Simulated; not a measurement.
**Run report: Li$_{2}$S, single-point calculation**

The run: single-point calculation of Li$_{2}$S (Fm-3m, 3 atoms in the cell). Method and program: DFT PBEsol, scalar-relativistic, plane waves, PAW, no spin polarisation.

The structure derives from an entry of the Crystallography Open Database. Figures and captions count atoms from 1; the log counts them from 0 in places.

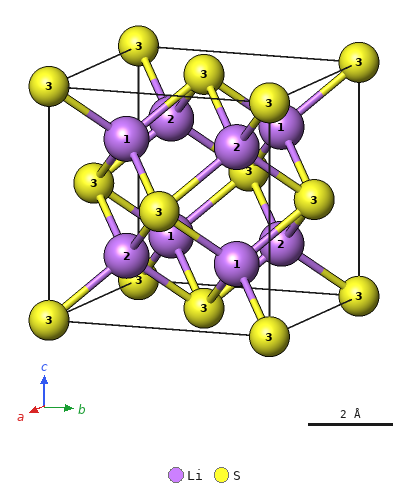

Fig. 1: The input geometry (ball-and-stick view of the cell 4 times as large as that of the calculation, set on its symmetry axes, seen slightly off an axis; atoms are numbered from 1 in the order of the input). An atom can appear more than once, as a periodic image. Near neighbours in the periodic cell (some may lie outside the picture): Li has 4 S at 2.48 Å; S has 8 Li at 2.48 Å.

**Input**
```yaml
crystal:
  lattice:
    - [0.0, 2.8634817972, 2.8634817972]
    - [2.8634817972, 0.0, 2.8634817972]
    - [2.8634817972, 2.8634817972, 0.0]
  atoms:
    - { symbol: Li, position: [0.25, 0.25, 0.25] }
    - { symbol: Li, position: [0.75, 0.75, 0.75] }
    - { symbol: S, position: [0.0, 0.0, 0.0] }
basis:
  ecutwfc: 420
  ecutrho_ratio: 4
kpoints:
  mp_grid: { grid: [10, 10, 10] }
hamiltonian:
  xc: pbesol
scf:
  occupations: { method: gaussian, width: 0.05 }
output:
  forces: true
  stress: true
  eigenvalues: true
```

Launched with:
```bash
dft run input.yaml --threads 8 --pin off --max-ram 15360MiB --backend cpu --events-out ev --progress --plain --runs-dir out
```

**The program's output**
```
Engine: dft, aarch64-unknown-linux-gnu
Pseudopotentials: kind: paw
Pseudopotential: Li, paw, valence charge 3, recommended cutoff 420 eV (normal), Li.paw
Pseudopotential: S, paw, valence charge 6, recommended cutoff 420 eV (normal), S.paw
Functional definition: PBEsol
  exchange = pbesol_x
  correlation = pbesol_c
Crystal: 3 atoms, lattice volume = 46.958 Å³
Basis set: ecut = 420 eV, 941 PW (Γ), exchange–correlation on 60×60×60 points (8 copies of the dense FFT grid, shifted against one another)
Bands: 10, of which v1, the nominal top of the filled ones, is band 6 counted from 1 (5 counted from 0)
Symmetry: 48 space group operations
Space group: Fm-3m (ITA 225), of the structure as read, at distance tolerance 3.6e-5 Å
k-points: 47 of 1000
Non-local potential: Li, projectors of the file, l = 0: 3, l = 1: 2, l = 2: 1
Non-local potential: S, projectors of the file, l = 0: 2, l = 1: 2, l = 2: 2
PAW form: soft (Blöchl's): semilocal exchange-correlation on the pseudo side does not see the compensation charge
PAW frozen core: S, regenerated for the run's functional, and the local potential with it (the file was generated under x = pbe(κ = 0.804, μ = 0.2195149727645171), c = pbe(β = 0.06672455060314922))
PAW one-centre angular grid: Li, 110 points (default); XC on 64 Gauss nodes
PAW one-centre angular grid: S, 110 points (default); XC on 64 Gauss nodes
Initial density: superposition of atomic densities (neutral atoms: chi_scale 0, normalization atom), corrected by the library's trained network
Initial wavefunctions: pseudopotential atomic-orbital guess
Functional: x = pbesol(κ = 0.804, μ = 0.12345679012345678), c = pbesol(β = 0.046)
SCF iter   1: F=—  HF=-1294.956578 eV  |F-HF|=—  |Δ(HF+E_count)|=         —  Δρ=3.06e-3  dr2=6.51e-3  ethr=1.77e-3  ⟨swp⟩=5.1  Hψ=2935  notcnv=0
preconditioner: auto → none  [insulator: Δε(μ)=3.173 eV  Ē_g=10.717 eV  σ=0.050 eV  W_gap=1.00  n_scr=8 (ndim 8)  ℏωp=15.3 eV  f_vac=0.002  D(μ)=0.00/eV (n_scr^D=0)  ε∞_Penn≈3.0]
SCF iter   2: F=—  HF=-1294.953184 eV  |F-HF|=—  |Δ(HF+E_count)|=   3.39e-3  Δρ=9.80e-4  dr2=2.24e-4  ethr=5.43e-5  ⟨swp⟩=2.4  Hψ=1022  notcnv=0
SCF iter   3: F=—  HF=-1294.952995 eV  |F-HF|=—  |Δ(HF+E_count)|=   1.88e-4  Δρ=2.92e-4  dr2=3.51e-5  ethr=1.86e-6  ⟨swp⟩=2.0  Hψ=576  notcnv=0
SCF iter   4: F=—  HF=-1294.953005 eV  |F-HF|=—  |Δ(HF+E_count)|=   9.44e-6  Δρ=5.01e-5  dr2=6.75e-7  ethr=2.93e-7  ⟨swp⟩=2.5  Hψ=713  notcnv=0
iter 5 did not close the SCF: its close was put off for the readings that it lacked (scf_convergence_deferred on its scf_iter line)
SCF iter   5: F=-1294.953005 eV  HF=-1294.953005 eV  |F-HF|=5.49e-8  |Δ(HF+E_count)|=   3.22e-7  Δρ=9.64e-6  dr2=7.13e-8  ethr=5.62e-9  ⟨swp⟩=2.0  Hψ=636  notcnv=0
SCF iter   6: F=-1294.953005 eV  HF=-1294.953005 eV  |F-HF|=9.64e-11  |Δ(HF+E_count)|=   2.32e-8  Δρ=4.17e-7  dr2=4.99e-11  ethr=5.94e-10  ⟨swp⟩=2.3  Hψ=1592  notcnv=0
SCF 1 converged in 6 iterations: F = -1294.953005 eV  dr2 = 4.99e-11
  greatest PAW one-centre occupation: 1.000 electrons in one spin orbital (limit 2), on the Li atom at site 1 (counted from 0), in its partial waves of l = 0
SCF converged after 6 iterations
Free energy (F): -1294.953005 eV
Harris-Foulkes:  -1294.953005 eV  (|F-HF|=9.64e-11)
Internal energy: -1294.953005 eV  (E = F + TS)
E sigma→0 (E₀):  -1294.953005 eV
Fermi energy:    3.792536 eV
--- Per-component energies (eV) ---
  E_band       = -177.265505
  E_kinetic    = 151.889761
  E_local      = -370.754088  (includes V_loc(G=0)·N_el)
  E_nonlocal   = -37.836847
  E_hartree    = 112.181096
  E_xc         = -118.502368
  E_vxc        = -116.446757  (∫ρ·V_xc dr)
  E_paw        = -623.488181  (= ΣΔE_a)
  E_vpaw       = -28.479859  (= ΣTr[D̂ρ^β])
  E_aug_tail   = 0.000062  (compensation charges beyond the density's cutoff)
  E_ewald      = -408.504389
  E_core_change = 0.061949  (= ΣΔE_core)
  E_smearing   = -0.000000  (= −TS)
  E_closure    = -0.000000  (closes the sum)
  Σ components = -1294.953005   (vs F -1294.953005, Δ=0.00e0)
--- Forces (eV/Å), atoms counted from 1 ---
  atom   1  Li     0.00000000     0.00000000    -0.00000000
  atom   2  Li     0.00000000    -0.00000000     0.00000000
  atom   3  S     -0.00000000     0.00000000     0.00000000
  max |Σ_I F_I| component: 2.78e-17 eV/Å
--- Stress (GPa, compression-positive) ---
       -1.484136       0.000000      -0.000000
        0.000000      -1.484136      -0.000000
       -0.000000      -0.000000      -1.484136
  P = ⅓ Tr σ = -1.4841 GPa (-14.841 kbar)
--- Band table (eV; the first three rows and the last of 47) ---
  k-point 0: bands = ["-41.3673", "-41.3244", "-8.8016", "2.1773", "2.1773", "2.1773", "6.1998", "8.3027", "8.3027", "8.3027"]
  k-point 1: bands = ["-41.3661", "-41.3254", "-8.7654", "1.7681", "2.1197", "2.1197", "6.5065", "8.4585", "8.4585", "8.5218"]
  k-point 2: bands = ["-41.3629", "-41.3282", "-8.6669", "0.9192", "1.9805", "1.9805", "7.0679", "8.7663", "8.7663", "9.0989"]
  k-point 46: bands = ["-41.3469", "-41.3425", "-8.2419", "0.2450", "0.4485", "0.4743", "7.1171", "9.7522", "10.3091", "11.5855"]
```

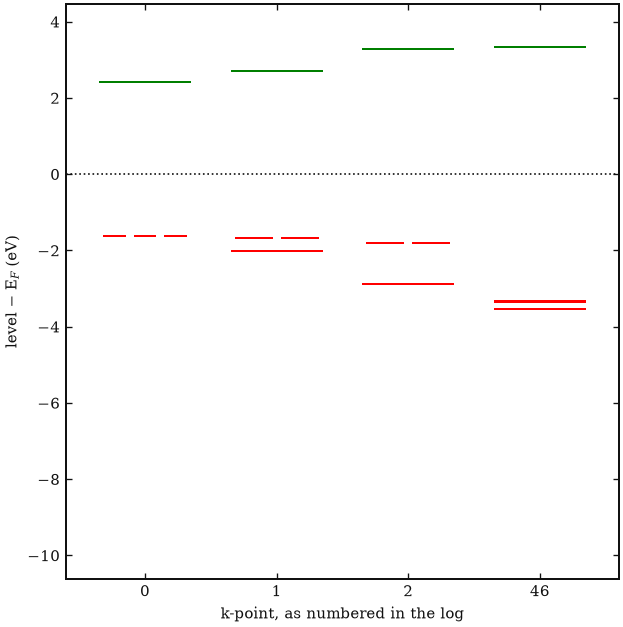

Fig. 2: Kohn–Sham levels near the Fermi level (dotted) at the few k-points that the log prints; levels within 0.02 eV of each other stand side by side. Among these points the highest filled and lowest empty levels are 4.02 eV apart; the gap on the full mesh, 3.23 eV, has an edge at a point that isn't printed.

**Results in brief**

```json
{"quantity": "outcome", "value": "converged"}
{"quantity": "space group (tolerance 0.01 Å)", "value": "Fm-3m (225)"}
{"quantity": "electrons treated", "value": "12"}
{"quantity": "free energy", "value": "−1294.9530 eV"}
{"quantity": "Fermi energy", "value": "3.793 eV"}
{"quantity": "gap on the k-point mesh", "value": "3.23 eV"}
{"quantity": "pressure", "value": "−1.48 GPa"}
{"quantity": "largest force (length of the vector)", "value": "under 0.001 eV/Å"}
{"quantity": "hardware", "value": "8 threads of Arm Neoverse V2, 24 GiB of memory available, shared host"}
{"quantity": "wall time", "value": "0.95 s (CPU time 2.1 s)"}
{"quantity": "peak memory", "value": "0.32 GiB"}
```
